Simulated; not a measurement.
# CsLaO3 (Pm-3m): test of the smearing width

A script is to give a test of the smearing width; the system is CsLaO3 (Pm-3m).

All numbers are computed with an electronic-structure code through its Python package. Level of theory: DFT PBEsol, plane waves, PAW.

### 1 The structure

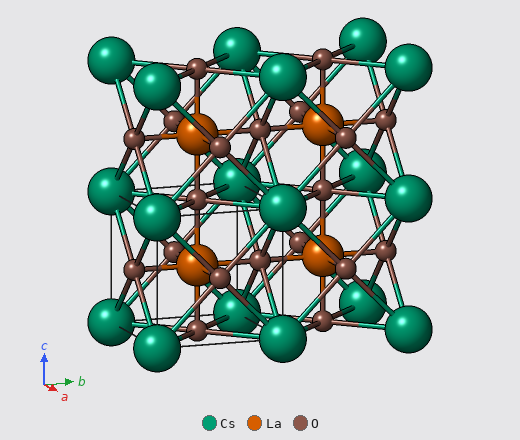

The structure that the script starts from, seen slightly off an axis (caesium teal, lanthanum orange, oxygen brown). 1×2×2 cells are drawn. Atoms on cell faces are repeated.

No structure file is read: the coordinates are typed or built in the script.

### 2 The script

cslao3_smear.py

```python
"""Smearing width test for CsLaO3."""

from dataclasses import dataclass

import dft
import matplotlib.pyplot as plt


@dataclass(frozen=True)
class Settings:
    functional: str = "pbesol"
    scf_tol: float = 1e-07


settings = Settings()

system = (
    dft.Lattice.of((4.765355, 0.0, 0.0), (0.0, 4.765355, 0.0), (0.0, 0.0, 4.765355))
    .atom("Cs", (0.0, 0.0, 0.0))
    .atom("La", (0.5, 0.5, 0.5))
    .atom("O", (0.5, 0.5, 0.0))
    .atom("O", (0.5, 0.0, 0.5))
    .atom("O", (0.0, 0.5, 0.5))
)

model = (
    system.calculation()
    .functional(settings.functional)
    .basis(39 * dft.Ry)
    .kpoints(6, shift=0.5)
    .eigensolver("davidson")
    .scf(tolerance=settings.scf_tol)
)

rows = []
for value in [0.3, 0.2, 0.1, 0.05]:
    r = model.occupations("cold", width=value).run().report
    rows.append((value, r["free_energy_ev"] / len(r["lattice"]["sites"]), r["n_iterations"], r["n_kpoints"]))

print("  width (eV)   F/atom (eV)    iterations      k-points")
for row in rows:
    print(f"{str(row[0]):>12s}  {row[1]:12.5f}  {row[2]:12d}  {row[3]:12d}")

# the last row is the reference
for row in rows[:-1]:
    shift = 1000 * (row[1] - rows[-1][1])
    print(f"{row[0]}: {shift:+.2f} meV/atom" + ("  (within 2 meV)" if abs(shift) < 2 else ""))
plt.figure(figsize=(4.5, 3))
plt.plot([str(row[0]) for row in rows], [1000 * (row[1] - rows[-1][1]) for row in rows], "o-")
plt.xlabel("width (eV)")
plt.ylabel("F - F(last) (meV/atom)")
plt.tight_layout()
plt.savefig("smear.png", dpi=100)
```

### 3 Running it

On the command line:

```
> python cslao3_smear.py
```

What it wrote:

```text
  width (eV)   F/atom (eV)    iterations      k-points
         0.3   -2686.11346            10            10
         0.2   -2686.11172            11            10
         0.1   -2686.10633            12            10
        0.05   -2686.10416            14            10
0.3: -9.29 meV/atom
0.2: -7.56 meV/atom
0.1: -2.16 meV/atom
```

Wall time 16 s (1 thread of Arm Neoverse V1, shared host); peak memory 0.48 GiB.

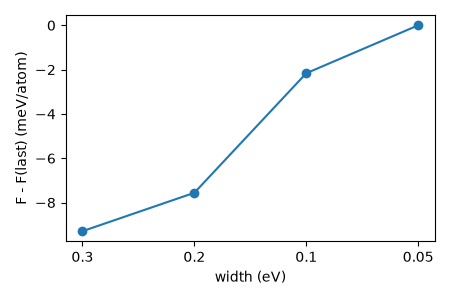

The script's own figure, smear.png.

Lines on the test bed's own set-up are left out of the output.

### 4 Run by run

From the records of these 4 runs:

```
run  width (eV)  energy from run 4 (meV/atom)  the same at zero width (meV/atom)  SCF cycles  CPU time (s)
  1         0.3                         -9.29                              -9.31          10           3.5
  2         0.2                         -7.56                              -5.65          11             3
  3         0.1                         -2.16                              -0.82          12           3.3
  4        0.05                          0.00                               0.00          14           3.8
```

Energies are free energies F = E - TS of the smeared occupations. 

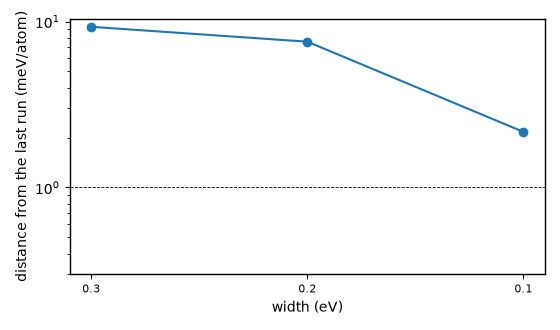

How far each run lies from the last one; the dashed line marks 1 meV/atom.

### 5 Outcome

| quantity | value |
| --- | --- |
| runs compared | 4 |
| last run but one, from the last | -2.16 meV/atom |
| within 5 meV/atom of the last run from | 0.1 |

Going from 0.05 to 0.3 eV changes F by -9.3 meV an atom. This scheme is built to cancel the term in the square of the width, but that needs a smooth density of states and a fine mesh, and here a sizeable shift remains. For a metal this k-point mesh is coarse: on a finer one energies can move by several to tens of meV an atom and pressures by half a GPa or more, differences at one mesh by less. The narrowest width needs the finest mesh, so the last row is no converged reference. This cell is a computed structure, which may not be the phase found in nature.
